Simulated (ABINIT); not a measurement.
Cr: optical-spectrum calculation (part 1 of 3)

System: Cr (1 atom in the cell).
Method: Kohn-Sham DFT of a periodic cell, PBE, PseudoDojo NC SR PBE v0.5 stringent, spin-polarised (ABINIT 10.8.3).

The structure derives from a Materials Project entry.

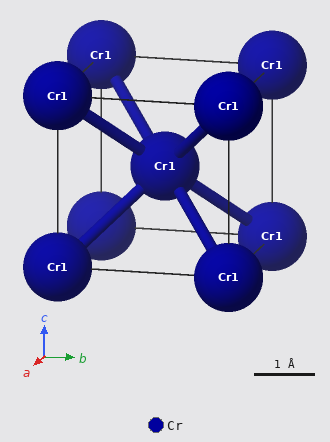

Fig. 1: The input geometry (ball-and-stick view of the cell 2 times as large as that of the calculation, set on its symmetry axes, seen slightly off an axis; atoms are numbered from 1 in the order of the input). An atom can appear more than once, as a periodic image. Near neighbours in the periodic cell (some may lie outside the picture): Cr has 8 Cr at 2.57 Å.

### Input file
```
# Datasets
ndtset 3

# Pseudopotentials
pp_dirpath "./"
pseudos "Cr.upf"

# Structure
acell 3*1.0 Angstrom
rprim
    -1.4844496776     1.4844496776     1.4844496776
     1.4844496776    -1.4844496776     1.4844496776
     1.4844496776     1.4844496776    -1.4844496776
ntypat 1
znucl 24
natom 1
typat 1
xred
            0.0            0.0            0.0

# Plane-wave basis
ecut 56.0

# k points
ngkpt 16 16 16
nshiftk 2
shiftk
     0.2500000000     0.2500000000     0.2500000000
    -0.2500000000    -0.2500000000    -0.2500000000
istwfk *1

# Exchange and correlation
ixc 11

# Bands and occupations
occopt 3
tsmear 0.00367493

# Spin
nsppol 2
spinat
     0.0000000000     0.0000000000     3.0000000000

# SCF cycle
nstep 80

# Output
iomode 3
prteig 0
prtebands 0

# Dataset 1: ground state
nband1 12
tolvrs1 1.0e-12
prtden1 1
prtwf1 0
kptopt1 1

# Dataset 2: empty bands at fixed density
iscf2 -3
getden2 1
nband2 17
nbdbuf2 4
tolwfr2 1.0e-12
nstep2 120
prtden2 0
kptopt2 1

# Dataset 3: wave functions and velocity matrix elements in the full zone
optdriver3 8
wfk_task3 "wfk_optics_fullbz"
getwfk3 2
nband3 13
kptopt3 1
prtevk3 1
inclvkb3 2
```

### File optic.abi
```
&FILES
 ddkfile_1 = 'runo_DS3_1_EVK.nc',
 ddkfile_2 = 'runo_DS3_2_EVK.nc',
 ddkfile_3 = 'runo_DS3_3_EVK.nc',
 wfkfile = 'runo_DS3_WFK.nc'
/
&PARAMETERS
 broadening = 0.003675,
 domega = 0.002,
 maxomega = 0.8,
 scissor = 0.000000,
 tolerance = 0.002
/
&COMPUTATIONS
 num_lin_comp = 1,
 lin_comp = 11,
 num_nonlin_comp = 0
/
```

Launched with:
```bash
mpirun --bind-to none -np 4 abinit run.abi > log 2>&1
optic optic.abi > optic.log 2>&1
```

### Log
```
.Version 10.8.3 of ABINIT
 DATASET    1 : space group Im -3 m (#229); Bravais cI (body-center cubic)
================================================================================
 Values of the parameters that define the memory need for DATASET  1.
     intxc =       0    ionmov =       0      iscf =       7    lmnmax =       6
     lnmax =       6     mgfft =      36  mpssoang =       3    mqgrid =    3001
     natom =       1  nloc_mem =       1    nspden =       2   nspinor =       1
    nsppol =       2      nsym =      48    n1xccc =    2501    ntypat =       1
    occopt =       3   xclevel =       2
       mpw =        1788          nfft =       46656          nkpt =         240
================================================================================
================================================================================

 DATASET    2 : space group Im -3 m (#229); Bravais cI (body-center cubic)
================================================================================
 Values of the parameters that define the memory need for DATASET  2.
     intxc =       0    ionmov =       0      iscf =      -3    lmnmax =       6
     lnmax =       6     mgfft =      36  mpssoang =       3    mqgrid =    3001
     natom =       1  nloc_mem =       1    nspden =       2   nspinor =       1
    nsppol =       2      nsym =      48    n1xccc =    2501    ntypat =       1
    occopt =       3   xclevel =       2
       mpw =        1788          nfft =       46656          nkpt =         240
================================================================================
================================================================================

 DATASET    3 : space group Im -3 m (#229); Bravais cI (body-center cubic)
================================================================================
 Values of the parameters that define the memory need for DATASET  3.
     intxc =       0    ionmov =       0      iscf =       7    lmnmax =       6
     lnmax =       6     mgfft =      36  mpssoang =       3    mqgrid =    3001
     natom =       1  nloc_mem =       1    nspden =       2   nspinor =       1
    nsppol =       2      nsym =      48    n1xccc =    2501    ntypat =       1
    occopt =       3   xclevel =       2
       mpw =        1788          nfft =       46656          nkpt =         240
================================================================================
================================================================================

--------------------------------------------------------------------------------
------------- Echo of variables that govern the present computation ------------
--------------------------------------------------------------------------------
 -outvars: echo values of preprocessed input variables --------
            acell      1.8897261259E+00  1.8897261259E+00  1.8897261259E+00 Bohr
              amu      5.19961000E+01
             ecut      5.60000000E+01 Hartree
           getden1          0
           getden2          1
           getden3          0
           getwfk1          0
           getwfk2          0
           getwfk3          2
             iscf1          7
             iscf2         -3
             iscf3          7
              ixc          11
           jdtset        1    2    3
                       outvar_i_n : Printing only first  50 k-points.
         kptrlatt       16    0   16      0   16   16    -16  -16    0
          kptrlen      8.97665068E+01
            natom           1
            nband1         12
            nband2         17
            nband3         13
           nbdbuf1          0
           nbdbuf2          4
           nbdbuf3          0
           ndtset           3
            ngfft          36      36      36
             nkpt         240
           nspden           2
           nsppol           2
            nstep1         80
            nstep2        120
            nstep3         80
             nsym          48
           ntypat           1
                       prtocc : prtvol=0, do not print more k-points.
                       1.000000  1.000000  1.000000  1.000000  1.000000  1.000000
                       1.000000  0.000000  0.000000  0.000000  0.000000  0.000000
                       1.000000  1.000000  1.000000  1.000000  1.000000  1.000000
                       1.000000  0.000000  0.000000  0.000000  0.000000  0.000000
                       1.000000  1.000000  1.000000  1.000000  1.000000  1.000000
                       1.000000  0.000000  0.000000  0.000000  0.000000  0.000000
                       1.000000  1.000000  1.000000  1.000000  1.000000  1.000000
                       1.000000  0.000000  0.000000  0.000000  0.000000  0.000000
                       1.000000  1.000000  1.000000  1.000000  1.000000  1.000000
                       1.000000  0.000000  0.000000  0.000000  0.000000  0.000000
                       1.000000  1.000000  1.000000  1.000000  1.000000  1.000000
                       1.000000  0.000000  0.000000  0.000000  0.000000  0.000000
                       1.000000  1.000000  1.000000  1.000000  1.000000  1.000000
                       1.000000  0.000000  0.000000  0.000000  0.000000  0.000000
                       1.000000  1.000000  1.000000  1.000000  1.000000  1.000000
                       1.000000  0.000000  0.000000  0.000000  0.000000  0.000000
                       1.000000  1.000000  1.000000  1.000000  1.000000  1.000000
                       1.000000  0.000000  0.000000  0.000000  0.000000  0.000000
                       1.000000  1.000000  1.000000  1.000000  1.000000  1.000000
                       1.000000  0.000000  0.000000  0.000000  0.000000  0.000000
                       1.000000  1.000000  1.000000  1.000000  1.000000  1.000000
                       1.000000  0.000000  0.000000  0.000000  0.000000  0.000000
                       1.000000  1.000000  1.000000  1.000000  1.000000  1.000000
                       1.000000  0.000000  0.000000  0.000000  0.000000  0.000000
                       1.000000  1.000000  1.000000  1.000000  1.000000  1.000000
                       1.000000  0.000000  0.000000  0.000000  0.000000  0.000000
                       1.000000  1.000000  1.000000  1.000000  1.000000  1.000000
                       1.000000  0.000000  0.000000  0.000000  0.000000  0.000000
                       1.000000  1.000000  1.000000  1.000000  1.000000  1.000000
                       1.000000  0.000000  0.000000  0.000000  0.000000  0.000000
                       1.000000  1.000000  1.000000  1.000000  1.000000  1.000000
                       1.000000  0.000000  0.000000  0.000000  0.000000  0.000000
                       1.000000  1.000000  1.000000  1.000000  1.000000  1.000000
                       1.000000  0.000000  0.000000  0.000000  0.000000  0.000000
                       1.000000  1.000000  1.000000  1.000000  1.000000  1.000000
                       1.000000  0.000000  0.000000  0.000000  0.000000  0.000000
                       1.000000  1.000000  1.000000  1.000000  1.000000  1.000000
                       1.000000  0.000000  0.000000  0.000000  0.000000  0.000000
                       1.000000  1.000000  1.000000  1.000000  1.000000  1.000000
                       1.000000  0.000000  0.000000  0.000000  0.000000  0.000000
                       1.000000  1.000000  1.000000  1.000000  1.000000  1.000000
                       1.000000  0.000000  0.000000  0.000000  0.000000  0.000000
                       1.000000  1.000000  1.000000  1.000000  1.000000  1.000000
                       1.000000  0.000000  0.000000  0.000000  0.000000  0.000000
                       1.000000  1.000000  1.000000  1.000000  1.000000  1.000000
                       1.000000  0.000000  0.000000  0.000000  0.000000  0.000000
                       1.000000  1.000000  1.000000  1.000000  1.000000  1.000000
                       1.000000  0.000000  0.000000  0.000000  0.000000  0.000000
                       1.000000  1.000000  1.000000  1.000000  1.000000  1.000000
                       1.000000  0.000000  0.000000  0.000000  0.000000  0.000000
                       1.000000  1.000000  1.000000  1.000000  1.000000  1.000000
                       1.000000  0.000000  0.000000  0.000000  0.000000  0.000000
                       1.000000  1.000000  1.000000  1.000000  1.000000  1.000000
                       1.000000  0.000000  0.000000  0.000000  0.000000  0.000000
                       1.000000  1.000000  1.000000  1.000000  1.000000  1.000000
                       1.000000  0.000000  0.000000  0.000000  0.000000  0.000000
                       1.000000  1.000000  1.000000  1.000000  1.000000  1.000000
                       1.000000  0.000000  0.000000  0.000000  0.000000  0.000000
                       1.000000  1.000000  1.000000  1.000000  1.000000  1.000000
                       1.000000  0.000000  0.000000  0.000000  0.000000  0.000000
                       1.000000  1.000000  1.000000  1.000000  1.000000  1.000000
                       1.000000  0.000000  0.000000  0.000000  0.000000  0.000000
                       1.000000  1.000000  1.000000  1.000000  1.000000  1.000000
                       1.000000  0.000000  0.000000  0.000000  0.000000  0.000000
                       1.000000  1.000000  1.000000  1.000000  1.000000  1.000000
                       1.000000  0.000000  0.000000  0.000000  0.000000  0.000000
                       1.000000  1.000000  1.000000  1.000000  1.000000  1.000000
                       1.000000  0.000000  0.000000  0.000000  0.000000  0.000000
                       1.000000  1.000000  1.000000  1.000000  1.000000  1.000000
                       1.000000  0.000000  0.000000  0.000000  0.000000  0.000000
                       1.000000  1.000000  1.000000  1.000000  1.000000  1.000000
                       1.000000  0.000000  0.000000  0.000000  0.000000  0.000000
                       1.000000  1.000000  1.000000  1.000000  1.000000  1.000000
                       1.000000  0.000000  0.000000  0.000000  0.000000  0.000000
                       1.000000  1.000000  1.000000  1.000000  1.000000  1.000000
                       1.000000  0.000000  0.000000  0.000000  0.000000  0.000000
                       1.000000  1.000000  1.000000  1.000000  1.000000  1.000000
                       1.000000  0.000000  0.000000  0.000000  0.000000  0.000000
                       1.000000  1.000000  1.000000  1.000000  1.000000  1.000000
                       1.000000  0.000000  0.000000  0.000000  0.000000  0.000000
                       1.000000  1.000000  1.000000  1.000000  1.000000  1.000000
                       1.000000  0.000000  0.000000  0.000000  0.000000  0.000000
                       1.000000  1.000000  1.000000  1.000000  1.000000  1.000000
                       1.000000  0.000000  0.000000  0.000000  0.000000  0.000000
                       1.000000  1.000000  1.000000  1.000000  1.000000  1.000000
                       1.000000  0.000000  0.000000  0.000000  0.000000  0.000000
                       1.000000  1.000000  1.000000  1.000000  1.000000  1.000000
                       1.000000  0.000000  0.000000  0.000000  0.000000  0.000000
                       1.000000  1.000000  1.000000  1.000000  1.000000  1.000000
                       1.000000  0.000000  0.000000  0.000000  0.000000  0.000000
                       1.000000  1.000000  1.000000  1.000000  1.000000  1.000000
                       1.000000  0.000000  0.000000  0.000000  0.000000  0.000000
                       1.000000  1.000000  1.000000  1.000000  1.000000  1.000000
                       1.000000  0.000000  0.000000  0.000000  0.000000  0.000000
                       1.000000  1.000000  1.000000  1.000000  1.000000  1.000000
                       1.000000  0.000000  0.000000  0.000000  0.000000  0.000000
                       1.000000  1.000000  1.000000  1.000000  1.000000  1.000000
                       1.000000  0.000000  0.000000  0.000000  0.000000  0.000000
                       1.000000  1.000000  1.000000  1.000000  1.000000  1.000000
                       1.000000  0.000000  0.000000  0.000000  0.000000  0.000000
                       prtocc : prtvol=0, do not print more k-points.
                       prtocc : prtvol=0, do not print more k-points.
                       1.000000  1.000000  1.000000  1.000000  1.000000  1.000000
                       1.000000  0.000000  0.000000  0.000000  0.000000  0.000000
                       0.000000  0.000000  0.000000  0.000000  0.000000
                       1.000000  1.000000  1.000000  1.000000  1.000000  1.000000
                       1.000000  0.000000  0.000000  0.000000  0.000000  0.000000
                       0.000000  0.000000  0.000000  0.000000  0.000000
                       1.000000  1.000000  1.000000  1.000000  1.000000  1.000000
                       1.000000  0.000000  0.000000  0.000000  0.000000  0.000000
                       0.000000  0.000000  0.000000  0.000000  0.000000
                       1.000000  1.000000  1.000000  1.000000  1.000000  1.000000
                       1.000000  0.000000  0.000000  0.000000  0.000000  0.000000
                       0.000000  0.000000  0.000000  0.000000  0.000000
                       1.000000  1.000000  1.000000  1.000000  1.000000  1.000000
                       1.000000  0.000000  0.000000  0.000000  0.000000  0.000000
                       0.000000  0.000000  0.000000  0.000000  0.000000
                       1.000000  1.000000  1.000000  1.000000  1.000000  1.000000
                       1.000000  0.000000  0.000000  0.000000  0.000000  0.000000
                       0.000000  0.000000  0.000000  0.000000  0.000000
                       1.000000  1.000000  1.000000  1.000000  1.000000  1.000000
                       1.000000  0.000000  0.000000  0.000000  0.000000  0.000000
                       0.000000  0.000000  0.000000  0.000000  0.000000
                       1.000000  1.000000  1.000000  1.000000  1.000000  1.000000
                       1.000000  0.000000  0.000000  0.000000  0.000000  0.000000
                       0.000000  0.000000  0.000000  0.000000  0.000000
                       1.000000  1.000000  1.000000  1.000000  1.000000  1.000000
                       1.000000  0.000000  0.000000  0.000000  0.000000  0.000000
                       0.000000  0.000000  0.000000  0.000000  0.000000
                       1.000000  1.000000  1.000000  1.000000  1.000000  1.000000
                       1.000000  0.000000  0.000000  0.000000  0.000000  0.000000
                       0.000000  0.000000  0.000000  0.000000  0.000000
                       1.000000  1.000000  1.000000  1.000000  1.000000  1.000000
                       1.000000  0.000000  0.000000  0.000000  0.000000  0.000000
                       0.000000  0.000000  0.000000  0.000000  0.000000
                       1.000000  1.000000  1.000000  1.000000  1.000000  1.000000
                       1.000000  0.000000  0.000000  0.000000  0.000000  0.000000
                       0.000000  0.000000  0.000000  0.000000  0.000000
                       1.000000  1.000000  1.000000  1.000000  1.000000  1.000000
                       1.000000  0.000000  0.000000  0.000000  0.000000  0.000000
                       0.000000  0.000000  0.000000  0.000000  0.000000
                       1.000000  1.000000  1.000000  1.000000  1.000000  1.000000
                       1.000000  0.000000  0.000000  0.000000  0.000000  0.000000
                       0.000000  0.000000  0.000000  0.000000  0.000000
                       1.000000  1.000000  1.000000  1.000000  1.000000  1.000000
                       1.000000  0.000000  0.000000  0.000000  0.000000  0.000000
                       0.000000  0.000000  0.000000  0.000000  0.000000
                       1.000000  1.000000  1.000000  1.000000  1.000000  1.000000
                       1.000000  0.000000  0.000000  0.000000  0.000000  0.000000
                       0.000000  0.000000  0.000000  0.000000  0.000000
                       1.000000  1.000000  1.000000  1.000000  1.000000  1.000000
                       1.000000  0.000000  0.000000  0.000000  0.000000  0.000000
                       0.000000  0.000000  0.000000  0.000000  0.000000
                       1.000000  1.000000  1.000000  1.000000  1.000000  1.000000
                       1.000000  0.000000  0.000000  0.000000  0.000000  0.000000
                       0.000000  0.000000  0.000000  0.000000  0.000000
                       1.000000  1.000000  1.000000  1.000000  1.000000  1.000000
                       1.000000  0.000000  0.000000  0.000000  0.000000  0.000000
                       0.000000  0.000000  0.000000  0.000000  0.000000
```

The ABINIT run behind this took 4.4 min of wall time on 4 MPI ranks of Arm Neoverse V1. The host was shared, so the time is rough.
